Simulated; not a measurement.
# The substitutional impurity Sb_Ga in GaN (P6_3mc) at charge 0, part 2 of 2

Wanted: the geometry of Sb_Ga at charge 0 in GaN (P6_3mc), and the states that it brings. We take a cell of 72 host atoms with 1 Ga taken out and 1 Sb put in.

Plane-wave PAW DFT, r2SCAN; relaxation and single points of a defect supercell.

So far. Step 2 (Geometry, r2SCAN): Among the bonds that opened: N40–Sb34 1.95 to 2.66 Å.

### 3. Single point

Level of this step: plane-wave PAW DFT, r2SCAN; single point of a neutral defect supercell on the structure relaxed with r2SCAN; PAW set soft_1.

The relaxed structure is kept and the sampling changed to a 2×2×2 shifted mesh. This run also reports how far each state near the gap is spread.

The sampling is now a 2×2×2 shifted mesh.

Input file q0.point/input.yaml:

```yaml
crystal:
  checkpoint: "../q0.relax.run"
  host: checkpoint
basis:
  ecutwfc: 500
  xc_grid: 2
hamiltonian:
  xc: r2scan
  pseudopotentials: { kind: paw, paw: { folder: soft_1 } }
kpoints:
  mp_grid: { grid: [2, 2, 2], shift: [0.5, 0.5, 0.5] }
scf:
  occupations: { method: fermi_dirac, width: 0.01 }
  max_iter: 60
output:
  forces: true
  eigenvalues: true
  charged_corrections:
    epsilon: [5.83, 5.83, 6.02]
    static_epsilon: [10.1, 10.1, 11.19]
    defect_position: [0.444444, 0.555556, 0.499553]
  eigenstates: { localisation: true }
  populations: true
  band_densities: [{ bands: [v1, v1] }, { bands: [c1, c1] }]
  write_density: true
  write_potential: true
  volumetric_format: npy
checkpoint:
  read: "../q0.relax.run"
  write: "../q0.point.run"
  compress: false
  write_wavefunctions: false
  write_every: 100000
```

The run is started by

```bash
$ dft run input.yaml --threads 4 --pin off --max-ram 15073MiB --backend cpu --events-out ev --progress --plain --runs-dir out
```

Numbers of over 12 decimals in the logs are rounded to 6 here.

The log of the run:

```text
[...]
crystal.checkpoint: the structure is that of <dir>, a `relax` run, at its step 11: its result, under r2scan at a charge of 0 e; 72 atoms read, 0 with a starting moment; crystal.structure_sha256 for this input is
[...]
Crystal: 72 atoms, lattice volume = 818.845 Å³
Basis set: ecut = 500 eV, 20899 PW (Γ), exchange–correlation on 144×144×160 points (8 copies of the dense FFT grid, shifted against one another)
Bands: 397, of which v1, the nominal top of the filled ones, is band 325 counted from 1 (324 counted from 0)
Symmetry: 1 space group operations
[...]
k-points: 4 of 8 (time reversal used)
[...]
Stability of the state it starts from, as read at its close in the unpolarized treatment: not read negative (Ritz values of 1 − χ₀K, real part plus size of imaginary part, from 1.0 to 1.3, by its mixing steps under no symmetry)
[...]
SCF iter   8: F=-153053.910930 eV  HF=-153053.910930 eV  |F-HF|=2.33e-9  |Δ(HF+E_count)|=   1.26e-8  Δρ=9.48e-7  dr2=5.46e-9  dr2_τ=3.57e-10  ethr=1.54e-11  ⟨swp⟩=9.0  Hψ=9760  notcnv=0
SCF 1 converged in 8 iterations: F = -153053.910930 eV  dr2 = 5.46e-9
[...]
SCF converged after 8 iterations
Free energy (F): -153053.910930 eV
[...]
Internal energy: -153053.910930 eV  (E = F + TS)
E sigma→0 (E₀):  -153053.910930 eV
Fermi energy:    12.087960 eV
[...]
--- Forces (eV/Å), atoms counted from 1 ---
  atom   1  Ga    -0.01723904    -0.00724517     0.00075224
  atom   2  Ga    -0.01588669    -0.02489450    -0.01671631
  [... 8 atoms left out ...]
  atom  11  N      0.05042478     0.02971094     0.01510300
  [... 14 atoms left out ...]
  atom  26  Ga     0.01726863    -0.02471011     0.00074915
  [... 7 atoms left out ...]
  atom  34  Sb     0.00470313     0.00896946    -0.03103505
  atom  35  N     -0.01895167     0.00728252     0.01928331
  [... 4 atoms left out ...]
  atom  40  N     -0.05321221     0.02373615     0.07927077
  [... 1 atom left out ...]
  atom  42  Ga     0.00000197     0.00032397    -0.00685352
  atom  43  N      0.00853732    -0.04458960     0.01161991
  [... 14 atoms left out ...]
  atom  58  Ga     0.03158081     0.01236445     0.00211199
  [... 7 atoms left out ...]
  atom  66  Ga     0.01548986     0.02241218    -0.01525829
  [... 6 atoms left out ...]
  max |Σ_I F_I| component: 2.86e-3 eV/Å
--- Band table (eV) ---
[...]
[... further k-points left out ...]
--- Löwdin populations: 72 sites ---
  site symbol       q [e]
     0     Ga     12.1473
     1     Ga     12.1716
  [... 8 atoms left out ...]
    10      N      5.8430
  [... 14 atoms left out ...]
    25     Ga     12.1711
  [... 7 atoms left out ...]
    33     Sb     13.6478
    34      N      5.8432
  [... 4 atoms left out ...]
    39      N      5.8751
  [... 1 atom left out ...]
    41     Ga     12.1709
    42      N      5.8427
  [... 14 atoms left out ...]
    57     Ga     12.1708
  [... 7 atoms left out ...]
    65     Ga     12.1712
  [... 6 atoms left out ...]
  spilling = 0.001835 (of n_electrons = 650.000000)
--- Band densities, each state counted as filled ---
  window                                       electrons  max residual (eV)  cut levels
  bands: [v1, v1]                               2.000000             1.4e-9           0
  bands: [c1, c1]                               2.000000             8.8e-5           0
```

It took 3.6 min on 4 threads of Arm Neoverse V1, shared host; peak memory 7.2 GiB.

Under r2SCAN at a 2×2×2 shifted mesh the largest force component on this structure is 0.08 eV/Å.

States next to the filling edge at the first k-point, on the run's own zero (eigenstates.tsv). The participation number counts the atoms that a state is spread over, of 72; bands count from 0.

| spin | band | energy (eV) | occupation | participation | largest share on | share |
| --- | --- | --- | --- | --- | --- | --- |
| both | 319 | 9.096 | 2.00 | 44.1 | N20 | 0.04 |
| both | 320 | 9.151 | 2.00 | 36.4 | N47 | 0.08 |
| both | 321 | 9.188 | 2.00 | 38.9 | N15 | 0.06 |
| both | 322 | 9.386 | 2.00 | 40.9 | N39 | 0.06 |
| both | 323 | 9.436 | 2.00 | 31.0 | N39 | 0.08 |
| both | 324 | 11.172 | 2.00 | 6.0 | N40 | 0.34 |
| both | 325 | 13.390 | 0.00 | 30.3 | Sb34 | 0.13 |
| both | 326 | 13.716 | 0.00 | 12.7 | Sb34 | 0.23 |
| both | 327 | 13.887 | 0.00 | 33.1 | Sb34 | 0.13 |
| both | 328 | 14.428 | 0.00 | 45.2 | Sb34 | 0.08 |
| both | 329 | 14.514 | 0.00 | 56.2 | Sb34 | 0.06 |

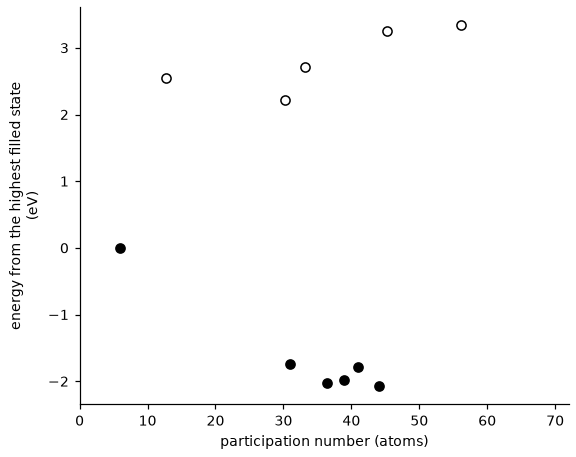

States next to the filling edge at the first k-point: energy against spread. Filled marks are occupied, open marks empty.

Under r2SCAN at the first k-point of a 2×2×2 shifted mesh, the highest filled state is spread over 6 of 72 atoms, and the lowest empty one, 2.22 eV above it, is spread over 30 of 72 atoms.

Valence electrons by atom (Löwdin), nearest atoms first, with the excess over far atoms of the same element, which can also hold differences between inequivalent host sites (the log counts sites from 0):

| atom | distance from the centre (Å) | electrons | excess |
| --- | --- | --- | --- |
| Sb34 | 0.07 | 13.648 | - |
| N35 | 2.06 | 5.843 | 0.020 |
| N43 | 2.06 | 5.843 | 0.019 |
| N11 | 2.08 | 5.843 | 0.020 |
| N40 | 2.73 | 5.875 | 0.052 |
| Ga66 | 3.19 | 12.171 | 0.024 |
| Ga58 | 3.19 | 12.171 | 0.024 |
| Ga26 | 3.20 | 12.171 | 0.024 |

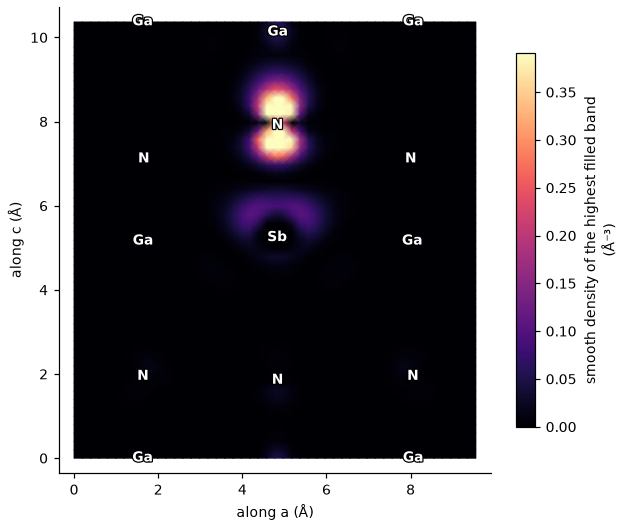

Smooth density of the highest filled band in the ac plane at fractional y = 0.556, through the centre, with atoms of Ga and N and Sb within 0.45 Å of it.

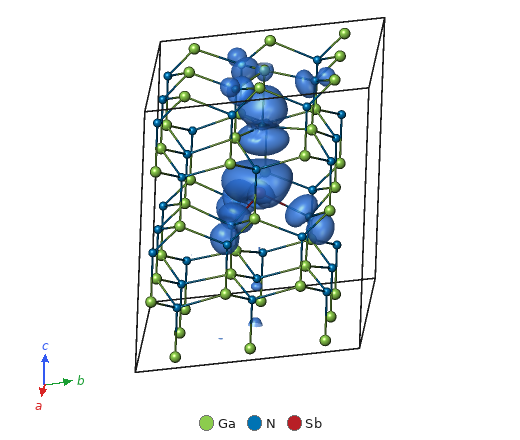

Surface of smooth density of the highest filled band = 0.019 Å⁻³, which holds about 70 % of the integral of its size.

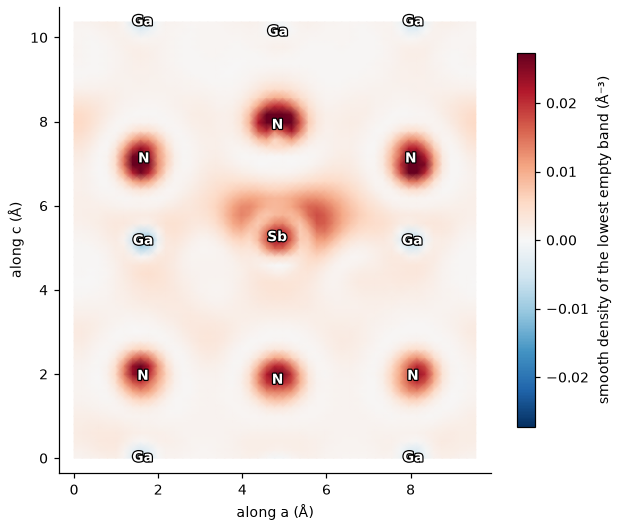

Smooth density of the lowest empty band in the ac plane at fractional y = 0.556, through the centre, with atoms of Ga and N and Sb within 0.45 Å of it.

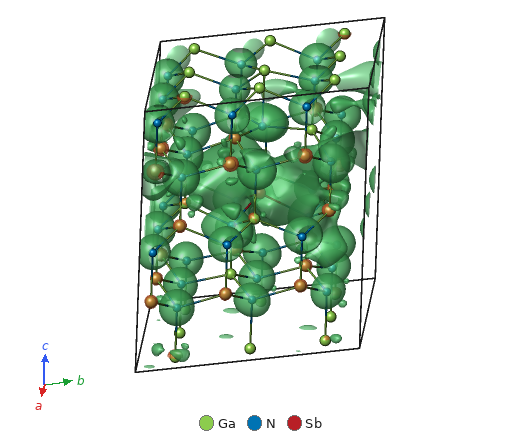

Surfaces of smooth density of the lowest empty band = ±0.0039 Å⁻³, which hold about 50 % of the integral of its size. The two colours are the two signs.

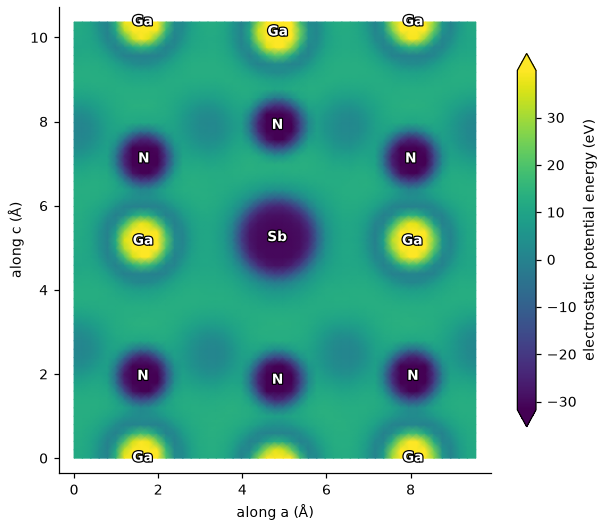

Electrostatic potential energy in the ac plane at fractional y = 0.556, through the centre, with atoms of Ga and N and Sb within 0.45 Å of it. With pseudopotentials it is smooth inside the atoms' cores, unlike the true potential.

From the caveats of place-levels on the r2SCAN run of this state at a 2×2×2 shifted mesh, each cut to its opening words:

- charge 0: its displacements don't fall off away from the defect: farther atoms stand 0.031 Å off the host's places

### 4. Outcome

| Quantity | Value |
| --- | --- |
| charge | 0 |
| total moment | none, the run has no spin polarisation |
| energy gained in the first finished relaxation of this state as set up | 4.34 eV, from the randomly displaced start |
| largest displacement from the ideal sites | 0.78 Å |
| neighbours of Sb34 | N 2.10, N 2.10, N 2.10, N 2.66, Ga 3.20, Ga 3.20, Ga 3.20, Ga 3.20, Ga 3.20, Ga 3.20, Ga 3.23, Ga 3.23, Ga 3.23 Å |
| move of Sb34 off its site | 0.07 Å |
| highest filled state at the first k-point | spread over 6 of 72 atoms |
| lowest empty state at the first k-point | 2.22 eV above it, spread over 30 of 72 atoms |

In words: At charge 0 the cell relaxes by 4.34 eV from its start (a figure that depends in part on that start) in its first finished relaxation; after the last one (r2SCAN) atoms stand up to 0.78 Å from the ideal sites; at the first k-point the highest filled state is spread over 6 of 72 atoms and the lowest empty one lies 2.22 eV above it. place-levels (r2SCAN) holds charge 0 at 0 μB, and puts (+1/0) at 2.17 eV and (0/−1) at 2.75 eV (with band filling) above the valence top, with a gap of 2.35 eV. The energy fell by 4.345 eV from the randomly displaced start; against the sites as typed, N40 ends farthest off, by 0.78 Å, once the mean shift is taken out. Limits: r2SCAN makes the gap too small and tends to spread out bound carriers; spin–orbit coupling, which can matter with heavy atoms, is left out.

[Logs are printed without paths, hosts, clocks, repeated set-up lines and the standing remarks that a program may print on its own settings, such as how far it seeks lower states.]

[Hosts, paths, dates, database ids (printed as entryN), source tags and the programs' standing remarks are cut or masked in the printed files.]

[A defect's name tells the site on which it was built; relaxed atoms can leave that site.]

[For some hosts the program warned that the k-mesh of the response run may be too coarse for force constants and the static dielectric constant; such warnings are not shown here.]
